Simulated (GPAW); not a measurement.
# AlN: plasmons and their dispersion

What would EELS show for AlN at finite q? The cell comes from an older database entry, whose edges can differ from later determinations, mostly by under a per cent.

Main program and level: GPAW 26.7.0; DFT, PBE, plane-wave PAW (GPAW data sets), scalar-relativistic, RPA, finite momentum transfer.

The database entry behind the starting cell differs from later determinations by our own check (inner coordinate u about 0.002 short), so it need not match the best structure at ambient conditions.

### Step 1. Set-up

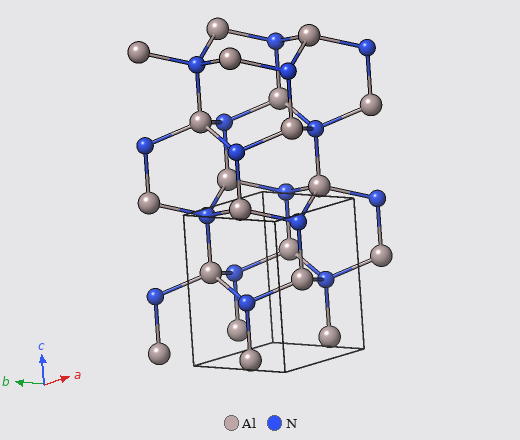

The cell as given, from a free direction (aluminium light grey, nitrogen blue). 2×2×2 cells are drawn. Some periodic images of atoms are drawn too.

As a file:

```cif
data_structure
_symmetry_space_group_name_H-M 'P 1'
_symmetry_Int_Tables_number 1
_cell_length_a 3.1130
_cell_length_b 3.1130
_cell_length_c 4.9810
_cell_angle_alpha 90.000
_cell_angle_beta 90.000
_cell_angle_gamma 120.000
_cell_volume 41.80
loop_
_atom_site_label
_atom_site_type_symbol
_atom_site_fract_x
_atom_site_fract_y
_atom_site_fract_z
_atom_site_occupancy
Al1 Al 0.66667 0.33333 0.50000 1
Al2 Al 0.33333 0.66667 0.00000 1
N3 N 0.66667 0.33333 0.88000 1
N4 N 0.33333 0.66667 0.38000 1
```

### Step 2. Ground state

The self-consistent density comes first; it also tells whether there is a gap, which decides the occupations and the need for a Drude term.

This step: DFT, PBE, plane-wave PAW (GPAW data sets), scalar-relativistic, ground state (GPAW 26.7.0).

gs.py reads:

```python
from ase import Atoms
from ase.dft.bandgap import bandgap
from gpaw import GPAW, PW, FermiDirac

atoms = Atoms(['Al', 'Al', 'N', 'N'],
              cell=[[3.113000000000, 0.000000000000, 0.000000000000],
                    [-1.556500000000, 2.695937082000, 0.000000000000],
                    [0.000000000000, 0.000000000000, 4.981000000000]],
              scaled_positions=[[0.666666666700, 0.333333333300, 0.500000000000],
                                [0.333333333300, 0.666666666700, 0.000000000000],
                                [0.666666666700, 0.333333333300, 0.880000000000],
                                [0.333333333300, 0.666666666700, 0.380000000000]],
              pbc=[True, True, True])
atoms.calc = GPAW(mode=PW(500), xc='PBE', kpts={'size': (9, 9, 5), 'gamma': True},
                  occupations=FermiDirac(0.05), maxiter=150, txt='gs.txt')
print('energy (eV)', atoms.get_potential_energy())
print('Fermi level (eV)', atoms.calc.get_fermi_level())
print('valence electrons', atoms.calc.get_number_of_electrons())
print('gap (eV)', bandgap(atoms.calc, output=None)[0])
print('direct gap (eV)', bandgap(atoms.calc, direct=True, output=None)[0])
atoms.calc.write('gs.gpw')
```

Command:

```bash
OMP_NUM_THREADS=1 python gs.py
```

Numbers of over 12 decimals in the logs are rounded to 6 here.

The log of the run:

```text
__  _  _
 | _ |_)|_||  |
 |__||  | ||/\| - 26.7.0

Versions:
  Python: 3.12.14
  ASE:    3.29.0
  Numpy:  2.5.5
  Scipy:  1.18.1
  Libxc:  7.0.0

Input parameters:
  mode=PW(ecut=500.0),
  kpts=MonkhorstPack(size=(9, 9, 5), gamma=True),
  maxiter=150,
  occupations=Occupations(name='fermi-dirac', width=0.05, fixmagmom=False),
  xc=XC(name='PBE')

Diagonalizing LCAO Hamiltonian
Converting LCAO to pw mode

           N

[...]
|          1 |        -6.970 |     2.000 |
|          2 |         0.162 |     2.000 |
[...]
|         12 |        17.302 |     0.000 |
|         13 |        19.295 |     0.000 |

Gap: 4.135 eV
Transition (v -> c):
  (s=0, k=0, n=7, [0.00, 0.00, 0.00]) -> (s=0, k=0, n=8, [0.00, 0.00, 0.00])
No difference between direct/indirect transitions

--- standard output ---
energy (eV) -28.517491
Fermi level (eV) 7.090318
valence electrons 16.0
gap (eV) 4.135265
direct gap (eV) 4.135265
[key lines of the parts left out:]
Converged in 8 steps
Free energy:     -28.517491
dipole moment: (0.000003, -0.000003, -6.805581)  # |e|*Ang
```

The job ended after 11 s (1 thread of Intel Xeon Platinum 8488C (Sapphire Rapids), shared host; peak memory 0.16 GiB).

Numbers from this step:

| Quantity | Value |
| --- | --- |
| energy | -28.52 eV |
| Fermi energy | 7.090 eV |
| gap on the k-mesh | 4.135 eV |
| direct gap on the mesh | 4.135 eV |
| electrons | 16 |

There is a gap, 4.14 eV on this mesh (points off the mesh can give less).

### Step 3. Bands for the response

At the fixed density, many empty bands are solved on the mesh of the response, since the spectrum sums over them.

This step: DFT, PBE, plane-wave PAW (GPAW data sets), scalar-relativistic, bands at fixed density (GPAW 26.7.0).

nscf.py reads:

```python
from ase.dft.bandgap import bandgap
from gpaw import GPAW, FermiDirac

calc = GPAW('gs.gpw').fixed_density(kpts={'size': (12, 12, 6), 'gamma': True}, nbands=36, convergence={'bands': 30},
                                    occupations=FermiDirac(0.001), txt='nscf.txt')
print('gap (eV)', bandgap(calc, output=None)[0])
print('direct gap (eV)', bandgap(calc, direct=True, output=None)[0])
print('top band over the Fermi level (eV)', min(calc.get_eigenvalues(kpt=k)[29] for k in range(len(calc.get_ibz_k_points()))) - calc.get_fermi_level())
calc.write('full.gpw', mode='all')
```

Command:

```bash
OMP_NUM_THREADS=1 python nscf.py
```

The log of the run:

```text
Diagonalizing LCAO Hamiltonian
Converting LCAO to pw mode
convergence criteria:
- Maximum integral of absolute [eigenst]ate change: 4e-08 eV^2 / valence electron
maximum number of iterations: 150

SCF iterations
|iter     |      energy | eigst |  dens |
|iter:   1||             | +3.06 |       |
|iter:   2||             | +1.47 |       |
|iter:   3||             | +0.12 |       |
[...]
|iter:   9||             | -6.41 |       |
|iter:  10||             | -7.11 |       |
|iter:  11||             | -7.63c|       |
SCF steps: 11
  __  _  _
 | _ |_)|_||  |
 |__||  | ||/\| - 26.7.0

Versions:
  Python: 3.12.14
  ASE:    3.29.0
  Numpy:  2.5.5
  Scipy:  1.18.1
  Libxc:  7.0.0

Input parameters:
  mode=PW(ecut=500.0),
  convergence={'bands': 30},
  gpts=array([18, 18, 27]),
  kpts=MonkhorstPack(size=(12, 12, 6), gamma=True),
  maxiter=150,
  nbands=36,
  occupations=Occupations(name='fermi-dirac', width=0.001, fixmagmom=False),
  parallel={},
  xc=XC(name='PBE')

--- standard output ---
gap (eV) 4.135265
direct gap (eV) 4.135265
top band over the Fermi level (eV) 27.614677
```

Run time: 55 s. Hardware: 1 thread; peak memory 0.24 GiB.

### Step 4. Loss at finite momentum

At finite momentum transfer the loss function −Im 1/ε shows plasmons and single-particle transitions.

This step: DFT, PBE, plane-wave PAW (GPAW data sets), scalar-relativistic, RPA, finite momentum transfer (GPAW 26.7.0).

eels.py reads:

```python
import numpy as np
from gpaw.response.df import DielectricFunction

df = DielectricFunction('full.gpw', frequencies={'type': 'nonlinear', 'domega0': 0.03, 'omega2': 8},
                        ecut=50,
                        eta=0.15,
                        nbands=30,
                        txt='df.txt')
for i, q_c in enumerate([[0.0833333333, 0.0000000000, 0.0000000000], [0.1666666667, 0.0000000000, 0.0000000000], [0.2500000000, 0.0000000000, 0.0000000000], [0.3333333333, 0.0000000000, 0.0000000000], [0.4166666667, 0.0000000000, 0.0000000000]]):
    df.get_eels_spectrum(xc='RPA', q_c=np.array(q_c), filename=f'eels_{i}.csv')
```

Command:

```bash
OMP_NUM_THREADS=1 python eels.py
```

The log of the run:

```text
Using integrator: PointIntegrator
NonLinearFrequencyDescriptor(from 0.000 to 47.611 eV, 459 points)
Nonperiodic BCs:  [False False False]
Using integrator: PointIntegrator
NonLinearFrequencyDescriptor(from 0.000 to 47.611 eV, 459 points)
Nonperiodic BCs:  [False False False]

Calculating chi0 body with:
    Ground state adapter containing:
    Number of spins: 1
    Number of kpoints: 864
    Number of irreducible kpoints: 100
    Number of completely occupied states: 8
    Number of partially occupied states: 8

    Linear response parametrization:
    q_c: [0.0833333333, 0.0, 0.0]
    Number of frequency points: 459
    Planewave cutoff: 50.0
    Number of bands: 30
    Number of planewaves: 35
    Broadening (eta): 0.15

Integrating chi0 body.

Symmetries of q_c:
    Direct symmetries (Uq -> q): 2
    Indirect symmetries (TUq -> q): 0
In total 2 allowed symmetries.

468 groups of equivalent kpoints. 45.833333% reduction.

Integral kind: spectral function
```

It took 66 s on 1 thread; peak memory 0.23 GiB.

This step gave:

```
centre of weight of the strongest loss peak in the window : 21.59 eV
```

The loss function −Im 1/ε(q,E) has structure finer than the step of the table below, so its rows give means over 2 eV, whole bins alone (the curve runs from 0 to 27.5 eV). Peaks (eV: height): q = 0.19 Å⁻¹ 21.8: 3.19; q = 0.39 Å⁻¹ 21.8: 2.47; q = 0.58 Å⁻¹ 22.0: 2.10; q = 0.78 Å⁻¹ 21.8: 1.70; q = 0.97 Å⁻¹ 21.5: 1.38.

The momentum lies along (0.87, 0.50, 0.00); shown as far as the bands summed reach, 27 eV. The loss function −Im 1/ε(q,E) by energy loss; means over each step:

```csv
energy loss (eV),q = 0.19 Å⁻¹,q = 0.39 Å⁻¹,q = 0.58 Å⁻¹,q = 0.78 Å⁻¹,q = 0.97 Å⁻¹
2,0.00161,0.00149,0.00135,0.00123,0.00112
4,0.00784,0.00486,0.00370,0.00323,0.00292
6,0.0431,0.0406,0.0339,0.0292,0.0266
8,0.126,0.118,0.108,0.0959,0.0791
10,0.226,0.199,0.164,0.139,0.126
12,0.244,0.246,0.241,0.228,0.212
14,0.272,0.268,0.272,0.280,0.288
16,0.423,0.439,0.462,0.477,0.477
18,0.750,0.750,0.735,0.709,0.673
20,1.91,1.75,1.50,1.21,0.961
22,2.60,2.34,1.99,1.65,1.30
24,1.48,1.50,1.43,1.26,1.04
26,1.01,1.02,1.04,1.02,0.934
```

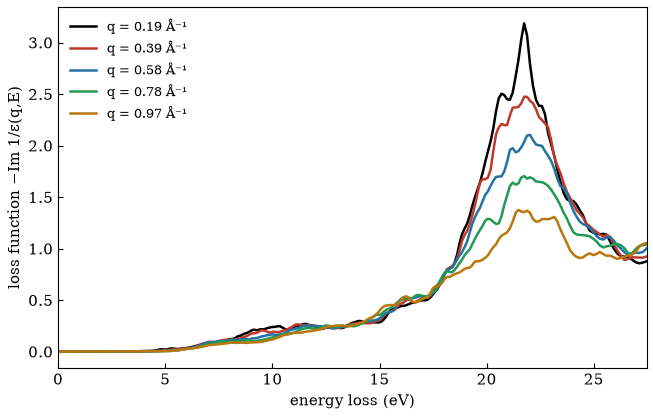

Loss function −Im 1/ε(q,E), plotted against energy loss.

### Step 5. Summary of results

| Item | Value |
| --- | --- |
| centre of weight of the strongest loss peak in the window (loss at finite momentum, q = 0.19 per Å) | 21.6 eV |

In words: At q = 0.19 Å⁻¹ the loss function has distinct maxima near 21.8 eV. Loss at finite momentum: the centre of weight of the main loss peak, taken over the points above half height, moves from 21.6 eV at q = 0.19 Å⁻¹ to 22.0 eV at 0.58 Å⁻¹. Heights and fine structure depend on the k-mesh and the broadening typed. The window ends at 27 eV, and stronger loss can lie above it. Excitons are missing, and the PBE gap sets the onset of loss too low as a rule.

[Machine, clock and banner lines and Python warnings are left out of the logs.]

[Logs are printed without paths, hosts, clocks, repeated set-up lines and the standing remarks that a program may print on its own settings, such as how far it seeks lower states.]

[Hosts, paths, dates, database ids (printed as entryN), source tags and the programs' standing remarks are cut or masked in the printed files.]
